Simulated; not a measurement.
# Spinning sidebands of ²⁹Si in CoCu₂SiS₄

CoCu₂SiS₄ in the tetragonal space group I4̄2m. Its Co ions each carry a spin of 3/2, and some of their spin density reaches the other nuclei. That density was computed with PBEsol (U = 3.3 eV on Co), relaxed atoms and all moments parallel, and scaled down to the polarisation that a field gives above the ordering temperature, as S(S + 1)/(T − θ), with θ set to zero, which leaves the size of the shifts rough. The spread of the sidebands comes from the dipole fields of the ions. The spectra are drawn for 11.7 T (99.0 MHz) and 298 K, with lines of a set width; real ones are often much broader and then run together.

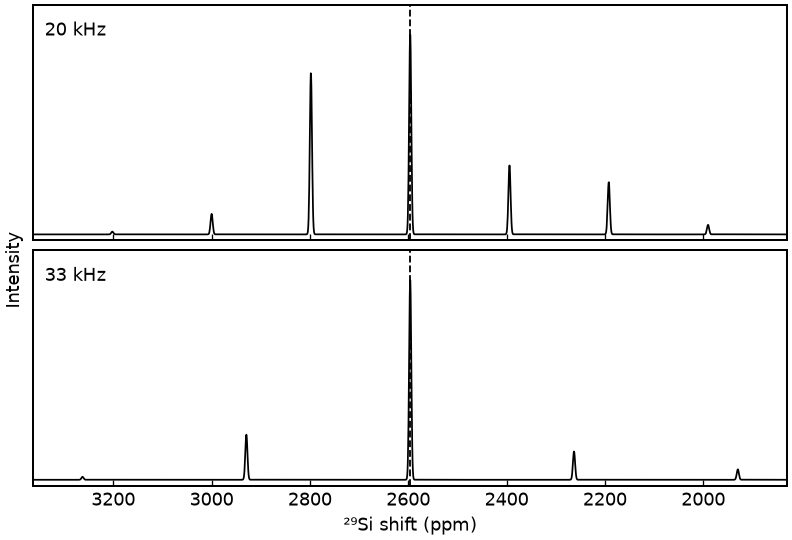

The isotropic line stands at 2596 ppm (dashed) in both spectra. All others are sidebands, 202 ppm apart at 20 kHz and 333 ppm at 33 kHz, so they move when the rate changes and give themselves away. Faster spinning also leaves fewer of them. Orbital shifts and those from an anisotropic g aren't included. The moment is taken as spin alone, though Co in this state can carry an orbital part.

Measured cost: 77 s on 4 threads of Arm Neoverse V2, shared host (SCF and fields at the nuclei, PBEsol+U, spin-polarised, CoCu2SiS4, 16 atoms, k-mesh 3×5×5, cutoff 420 eV).
